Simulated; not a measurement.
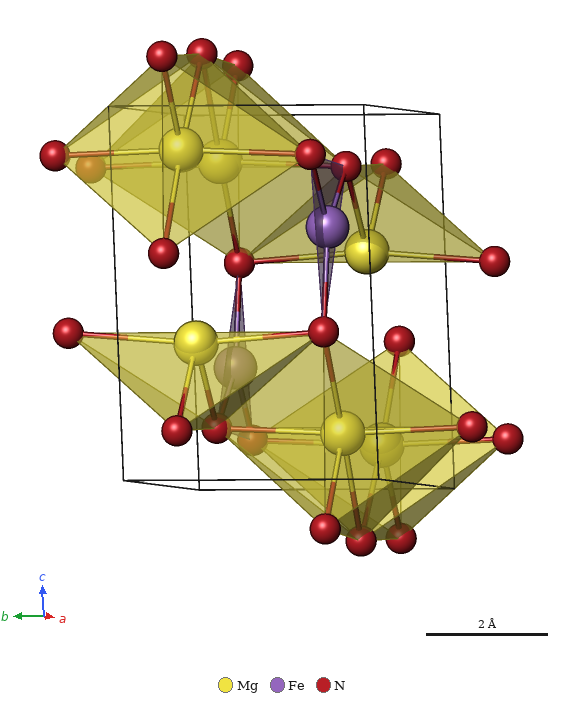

Fig. 1: The structure (polyhedral view of the cell of the calculation, seen at an oblique angle; polyhedra are completed across the faces of the cell).

# Mg3FeN3: field-gradient calculation (part 1 of 2)

Mg3FeN3 (P2₁/m, 14 atoms in the cell), computed with DFT, PBE, plane-wave PAW, default files, scalar-relativistic, spin-polarised.

The structure derives from a Materials Project entry. Figures and captions count atoms from 1; the log counts them from 0 in places.

## Input
```yaml
crystal:
  lattice:
    - [6.133363192, 0.0, 0.0]
    - [0.0, 4.336438, 0.0]
    - [-1.215450731, 0.0, 6.1993453178]
  atoms:
    - { symbol: Mg, position: [0.39537, 0.25, 0.133284] }
    - { symbol: Mg, position: [0.905346, 0.25, 0.114969] }
    - { symbol: Mg, position: [0.811216, 0.25, 0.628999] }
    - { symbol: Mg, position: [0.60463, 0.75, 0.866716] }
    - { symbol: Mg, position: [0.094654, 0.75, 0.885031] }
    - { symbol: Mg, position: [0.188784, 0.75, 0.371001] }
    - { symbol: Fe, position: [0.698041, 0.75, 0.317897], spin: 5.0 }
    - { symbol: Fe, position: [0.301959, 0.25, 0.682103], spin: 5.0 }
    - { symbol: "N", position: [0.420221, 0.75, 0.149435] }
    - { symbol: "N", position: [0.888629, 0.75, 0.129052] }
    - { symbol: "N", position: [0.806656, 0.75, 0.600872] }
    - { symbol: "N", position: [0.579779, 0.25, 0.850565] }
    - { symbol: "N", position: [0.111371, 0.25, 0.870948] }
    - { symbol: "N", position: [0.193344, 0.25, 0.399128] }
magnetization:
  spin_polarized: true
kpoints:
  mp_grid: { grid: [5, 7, 5] }
scf:
  occupations: { method: fermi_dirac, width: 0.02 }
hamiltonian:
  xc: pbe
  pseudopotentials: { kind: paw }
output:
  forces: true
  stress: true
  populations: true
  efg:
    quadrupole_moments_barn: { Mg: 0.1994, Fe: 0.16, "N": 0.02044 }
    contact_densities: true
```

Run on 1 thread of Arm Neoverse N1, 54 GiB of memory available, shared host.

Command:
```bash
dft run input.yaml --threads 1 --pin off --max-ram 3072MiB --backend cpu --events-out ev --progress --plain --runs-dir out
```

## The program's output
```
Warning: where an SCF of this run starts from atoms to list the orders of its open shells, Fe (sites 6, 7, from 0) starts with 4.00 μB on its 3d shell, in the place of the 5.00 μB that the deck gives it: its open shells can hold no more by Hund's first rule. To start from spheres of the given moment, type scf.initial_density.shell_occupations: []
Engine: dft, aarch64-unknown-linux-gnu
Pseudopotentials: kind: paw
Pseudopotential: Mg, paw, valence charge 10, recommended cutoff 420 eV (normal), Mg.paw
Pseudopotential: Fe, paw, valence charge 16, recommended cutoff 420 eV (normal), Fe.paw
Pseudopotential: N, paw, valence charge 5, recommended cutoff 420 eV (normal), N.paw
Functional definition: PBE
  parameter kappa = 0.804
  parameter beta = 0.06672455060314922
  exchange = pbe_x(kappa = kappa, mu = beta*pi^2/3)
  correlation = pbe_c(beta = beta)
Crystal: 14 atoms, lattice volume = 164.884 Å³
Basis set: ecut = 420 eV, 3225 PW (Γ), exchange–correlation on 90×60×90 points (8 copies of the dense FFT grid, shifted against one another)
Bands: 80, of which v1, the nominal top of the filled ones, is band 61 counted from 1 (60 counted from 0)
Symmetry: 4 space group operations
Space group: P21/m (ITA 11), of the structure as read, at distance tolerance 5.5e-5 Å
Magnetic group: BNS 11.50 (UNI 57), of the structure as read, at distance tolerance 5.5e-5 Å
k-points: 52 of 175
Non-local potential: Mg, projectors of the file, l = 0: 3, l = 1: 2, l = 2: 1
Non-local potential: Fe, projectors of the file, l = 0: 3, l = 1: 2, l = 2: 3, l = 3: 1
Non-local potential: N, projectors of the file, l = 0: 2, l = 1: 2, l = 2: 1
PAW form: soft (Blöchl's): semilocal exchange-correlation on the pseudo side does not see the compensation charge
PAW one-centre angular grid: Mg, 110 points (default); XC on 64 Gauss nodes
PAW one-centre angular grid: Fe, 590 points (default); XC on 64 Gauss nodes
PAW one-centre angular grid: N, 110 points (default); XC on 64 Gauss nodes
Initial density: superposition of atomic densities (chi_scale 0.1, normalization cell, long waves kept (reshape's long-wave potential 0.05 eV rms))
Starting moments: Σ|m| = 10 μB on 2 of 14 sites
Initial wavefunctions: pseudopotential atomic-orbital guess
Functional: x = pbe(κ = 0.804, μ = 0.2195149727645171), c = pbe(β = 0.06672455060314922)
SCF iter   1: F=—  HF=-22819.557306 eV  |F-HF|=—  |Δ(HF+E_count)|=         —  Δρ=8.74e-2 (↑8.74e-2 ↓4.18e-2)  dr2=2.51e1  dr2_m=2.21e0  M=6.262 μB ∫|m|=6.795 μB  β_m=0.30  ethr=3.10e-3  ⟨swp⟩=6.1  Hψ=29665  notcnv=0  defer=36
Mixer restart at iter 1: flushing history
preconditioner: auto → Kerker (q_TF=auto, 2.595 Å⁻¹)  [metal: Δε(μ)=0.011 eV  Ē_g=10.970 eV  σ=0.020 eV  W_gap=0.13  n_scr=54 (ndim 8)  ℏωp=22.0 eV  f_vac=0.000  D(μ)=5.27/eV (n_scr^D=34)]
spin=Collinear: Kerker preconditioning applied to the charge; magnetization (m = ρ↑ − ρ↓) channel mixes plain (no charge-response kernel on spin).
SCF iter   2: F=—  HF=-22814.623685 eV  |F-HF|=—  |Δ(HF+E_count)|=    4.93e0  Δρ=4.50e-2 (↑4.50e-2 ↓3.42e-2)  dr2=5.81e0  dr2_m=1.39e0  M=6.001 μB ∫|m|=6.576 μB  β_m=0.42  ethr=3.10e-3  ⟨swp⟩=2.5  Hψ=16184  notcnv=0  defer=1112
SCF iter   3: F=—  HF=-22814.079369 eV  |F-HF|=—  |Δ(HF+E_count)|=   5.44e-1  Δρ=2.44e-2 (↑2.02e-2 ↓2.44e-2)  dr2=1.29e0  dr2_m=5.15e-1  M=6.000 μB ∫|m|=6.495 μB  β_m=0.62  ethr=3.10e-3  ⟨swp⟩=2.8  Hψ=12249  notcnv=0  defer=1112
SCF iter   4: F=—  HF=-22814.710466 eV  |F-HF|=—  |Δ(HF+E_count)|=   6.31e-1  Δρ=1.43e-2 (↑4.18e-3 ↓1.43e-2)  dr2=7.00e-1  dr2_m=6.16e-2  M=5.986 μB ∫|m|=6.421 μB  β_m=0.77  ethr=1.06e-3  ⟨swp⟩=2.3  Hψ=12189  notcnv=0  defer=1107
SCF iter   5: F=—  HF=-22814.645440 eV  |F-HF|=—  |Δ(HF+E_count)|=   6.50e-2  Δρ=3.88e-3 (↑3.88e-3 ↓3.17e-3)  dr2=6.11e-2  dr2_m=7.05e-4  M=5.969 μB ∫|m|=6.403 μB  β_m=0.80  ethr=5.73e-4  ⟨swp⟩=2.2  Hψ=11832  notcnv=0  defer=1117
SCF iter   6: F=—  HF=-22814.658925 eV  |F-HF|=—  |Δ(HF+E_count)|=         —  Δρ=4.02e-3 (↑1.98e-3 ↓4.02e-3)  dr2=5.10e-2  dr2_m=2.27e-3  M=5.979 μB ∫|m|=6.422 μB  β_m=0.80  ethr=5.00e-5  ⟨swp⟩=2.0  Hψ=12003  notcnv=0  defer=1117
Mixer restart at iter 6: flushing history
SCF iter   7: F=—  HF=-22814.677908 eV  |F-HF|=—  |Δ(HF+E_count)|=   1.90e-2  Δρ=2.48e-3 (↑2.48e-3 ↓7.49e-4)  dr2=1.30e-2  dr2_m=2.15e-3  M=5.988 μB ∫|m|=6.437 μB  β_m=0.75  ethr=4.18e-5  ⟨swp⟩=2.8  Hψ=15959  notcnv=0  defer=1117
SCF iter   8: F=—  HF=-22814.673221 eV  |F-HF|=—  |Δ(HF+E_count)|=   4.69e-3  Δρ=1.79e-3 (↑9.80e-4 ↓1.79e-3)  dr2=1.68e-2  dr2_m=3.18e-4  M=5.989 μB ∫|m|=6.440 μB  β_m=0.74  ethr=1.07e-5  ⟨swp⟩=2.0  Hψ=15850  notcnv=0  defer=1117
SCF iter   9: F=—  HF=-22814.671152 eV  |F-HF|=—  |Δ(HF+E_count)|=   2.07e-3  Δρ=6.78e-4 (↑5.39e-4 ↓6.78e-4)  dr2=2.56e-3  dr2_m=2.27e-5  M=5.991 μB ∫|m|=6.446 μB  β_m=0.87  ethr=1.07e-5  ⟨swp⟩=2.0  Hψ=14823  notcnv=0  defer=1117
SCF iter  10: F=—  HF=-22814.671647 eV  |F-HF|=—  |Δ(HF+E_count)|=   4.95e-4  Δρ=2.71e-4 (↑1.85e-4 ↓2.71e-4)  dr2=7.33e-4  dr2_m=6.49e-6  M=5.988 μB ∫|m|=6.443 μB  β_m=0.94  ethr=2.10e-6  ⟨swp⟩=2.0  Hψ=11015  notcnv=0  defer=1117
SCF iter  11: F=—  HF=-22814.671566 eV  |F-HF|=—  |Δ(HF+E_count)|=   8.10e-5  Δρ=1.60e-4 (↑1.04e-4 ↓1.60e-4)  dr2=1.40e-4  dr2_m=1.71e-6  M=5.987 μB ∫|m|=6.442 μB  β_m=0.90  ethr=6.00e-7  ⟨swp⟩=2.0  Hψ=11380  notcnv=0  defer=1117
SCF iter  12: F=—  HF=-22814.671553 eV  |F-HF|=—  |Δ(HF+E_count)|=   1.28e-5  Δρ=2.77e-5 (↑2.48e-5 ↓2.77e-5)  dr2=6.51e-6  dr2_m=1.89e-8  M=5.987 μB ∫|m|=6.443 μB  β_m=0.94  ethr=1.15e-7  ⟨swp⟩=2.1  Hψ=9783  notcnv=0  defer=1117
SCF iter  13: F=—  HF=-22814.671824 eV  |F-HF|=—  |Δ(HF+E_count)|=   2.71e-4  Δρ=9.70e-6 (↑8.14e-6 ↓9.70e-6)  dr2=6.61e-7  dr2_m=1.53e-8  M=5.987 μB ∫|m|=6.443 μB  β_m=0.97  ethr=5.33e-9  ⟨swp⟩=2.0  Hψ=14458  notcnv=0  defer=1117
SCF iter  14: F=—  HF=-22814.671824 eV  |F-HF|=—  |Δ(HF+E_count)|=   1.45e-8  Δρ=3.62e-6 (↑2.62e-6 ↓3.62e-6)  dr2=1.17e-7  dr2_m=3.80e-9  M=5.987 μB ∫|m|=6.443 μB  β_m=0.98  ethr=5.42e-10  ⟨swp⟩=2.0  Hψ=14428  notcnv=0  defer=1117
SCF iter  15: F=—  HF=-22814.671824 eV  |F-HF|=—  |Δ(HF+E_count)|=   2.50e-8  Δρ=1.30e-6 (↑1.30e-6 ↓1.22e-6)  dr2=1.45e-8  dr2_m=6.17e-11  M=5.987 μB ∫|m|=6.443 μB  β_m=0.99  ethr=9.57e-11  ⟨swp⟩=2.0  Hψ=10235  notcnv=0  defer=1117
SCF iter  16: F=-22814.671824 eV  HF=-22814.671824 eV  |F-HF|=1.82e-8  |Δ(HF+E_count)|=   6.65e-9  Δρ=2.01e-6 (↑1.14e-6 ↓2.01e-6)  dr2=1.98e-8  dr2_m=4.28e-10  M=5.987 μB ∫|m|=6.443 μB  ethr=1.18e-11  ⟨swp⟩=9.6  Hψ=33673  notcnv=0
SCF 1 converged in 16 iterations: F = -22814.671824 eV  dr2 = 1.98e-8
  greatest PAW one-centre occupation: 1.001 electrons in one spin orbital (limit 2), on the Fe atom at site 7 (counted from 0), in its partial waves of l = 1
```

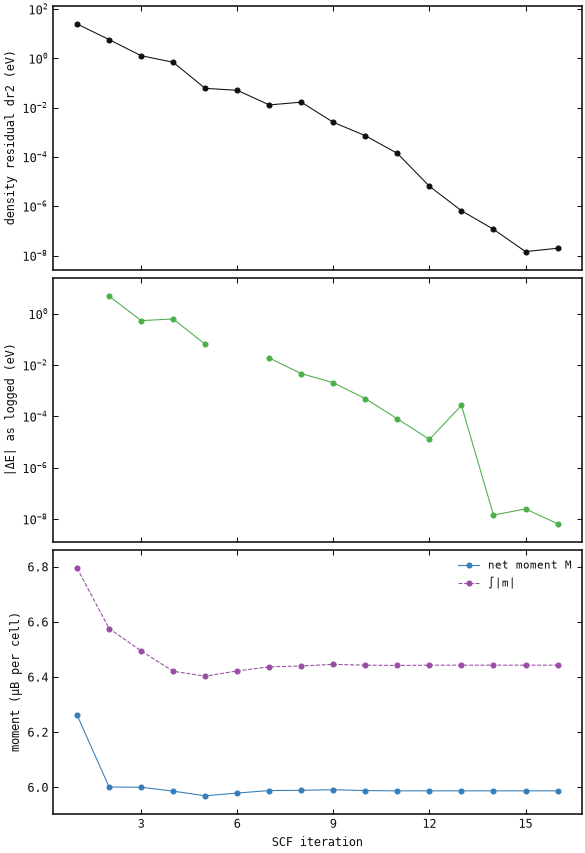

Fig. 2: Convergence of the self-consistent field: density residual dr2, size of the energy change and magnetic moment against the SCF iteration. The residual falls almost steadily, with no more than small rises. The net moment goes from 6.3 to 6.0 μB per cell.

```
WARN: an SCF from antiferromagnetic starting moments (0.00, 0.00, 0.00, 0.00, 0.00, 0.00, -5.00, 5.00, 0.00, 0.00, 0.00, 0.00, 0.00, 0.00 Bohr magnetons, atom by atom) was not made, by what the run has read of turns of its moments that order reads lower: the deck asks for what bars it, or types moments that do (magnetization.spin_polarized, in the input reference, names some of the keys), or the run goes by scf.lower_state_search: light, the default, which as a rule tries one only behind a close that has lost an order of both signs, or on which an open d or half-filled 4f shell of a PAW file has lost a moment that was set nearer to Hund's than to what is left; or, under a Hubbard U, one that names an f shell that the input leaves bare beside given moments, or a larger moment for a shell of low spin that is given one. standard, with a start from the atoms, tries one behind each close (in a relaxation, ahead of its steps or at their end). To set out from that order, type those moments (crystal.atoms[].spin; where shells were raised to Hund's moment, beside crystal.symmetry.detect: false) under scf.lower_state_search: light. The bands of the close that named these starting moments, or of the one ahead of a search that led to it (under cold or Methfessel-Paxton smearing those of the Gaussian ahead of it) read a cost of -46.35 meV for the turn to them, carried on from a small turn (-46.35 by the pairs of d shells alone)
SCF converged after 16 iterations
Magnetization: 5.9871 μB (63.9936 up, 58.0064 down)
Absolute magnetization: 6.4494 μB (∫|ρ↑−ρ↓|, with the PAW one-centre terms)
Spin contamination: 0.1033 ħ² per cell (⟨S²⟩ above its minimum at these occupations)
Per-site moments (μB) at R_I (Å): [(0.008142751572543802, 0.8914060675920614), (0.01041976234563799, 0.8964419427522163), (0.007637664209114673, 0.888803192769627), (0.008142751572543192, 0.8914060675920614), (0.010419762345638071, 0.8964419427522166), (0.007637664209114796, 0.8888031927696274), (2.073530391844518, 0.735738750439091), (2.073530391844518, 0.735738750439091), (0.15115187640758662, 0.7536813260202739), (0.12300566245991705, 0.7523250267473741), (0.09673383588252585, 0.735738750439091), (0.15115187640758657, 0.7536813260202739), (0.12300566245991702, 0.7523250267473742), (0.09673383588252545, 0.735738750439091)]
Free energy (F): -22814.671824 eV
Harris-Foulkes:  -22814.671824 eV  (|F-HF|=1.82e-8)
Internal energy: -22814.669927 eV  (E = F + TS)
E sigma→0 (E₀):  -22814.670876 eV
Entropy (-TS):   -0.001897 eV (-0.135 meV/atom)
Fermi energy:    9.766957 eV
--- Per-component energies (eV) ---
  E_band       = -2557.061242
  E_kinetic    = 1939.087206
  E_local      = -15649.986029  (includes V_loc(G=0)·N_el)
  E_nonlocal   = 1276.639161
  E_hartree    = 5867.095591
  E_xc         = -774.606548
  E_vxc        = -992.001635  (∫ρ·V_xc dr)
  E_paw        = -5241.927885  (= ΣΔE_a)
  E_vpaw       = -864.983397  (= ΣTr[D̂ρ^β])
  E_aug_tail   = 0.002045  (compensation charges beyond the density's cutoff)
  E_ewald      = -10230.973469
  E_smearing   = -0.001897  (= −TS)
  E_closure    = 0.000000  (closes the sum)
  Σ components = -22814.671824   (vs F -22814.671824, Δ=0.00e0)
--- Forces (eV/Å), atoms counted from 1 ---
  atom   1  Mg     0.00062986     0.00000000    -0.06895632
  atom   2  Mg    -0.00371112     0.00000000     0.03963957
  atom   3  Mg     0.02529439     0.00000000     0.04186400
  atom   4  Mg    -0.00062986     0.00000000     0.06895632
  atom   5  Mg     0.00371112     0.00000000    -0.03963957
  atom   6  Mg    -0.02529439     0.00000000    -0.04186400
  atom   7  Fe    -0.05105008     0.00000000     0.05446617
  atom   8  Fe     0.05105008     0.00000000    -0.05446617
  atom   9  N      0.09898467     0.00000000     0.03521806
  atom  10  N     -0.10425626     0.00000000     0.07730786
  atom  11  N      0.02016968     0.00000000    -0.12612023
  atom  12  N     -0.09898467     0.00000000    -0.03521806
  atom  13  N      0.10425626     0.00000000    -0.07730786
  atom  14  N     -0.02016968     0.00000000     0.12612023
  max |Σ_I F_I| component: 5.55e-17 eV/Å
--- Stress (GPa, compression-positive) ---
       -0.260571       0.000000       0.175571
        0.000000       0.295213       0.000000
        0.175570       0.000000      -0.293241
  P = ⅓ Tr σ = -0.0862 GPa (-0.862 kbar)
```

Timing: the run behind this (14 atoms in its input) took 6.7 min of wall time on one thread of Arm Neoverse N1. The machine was shared, so the time is rough. The program was a development build.
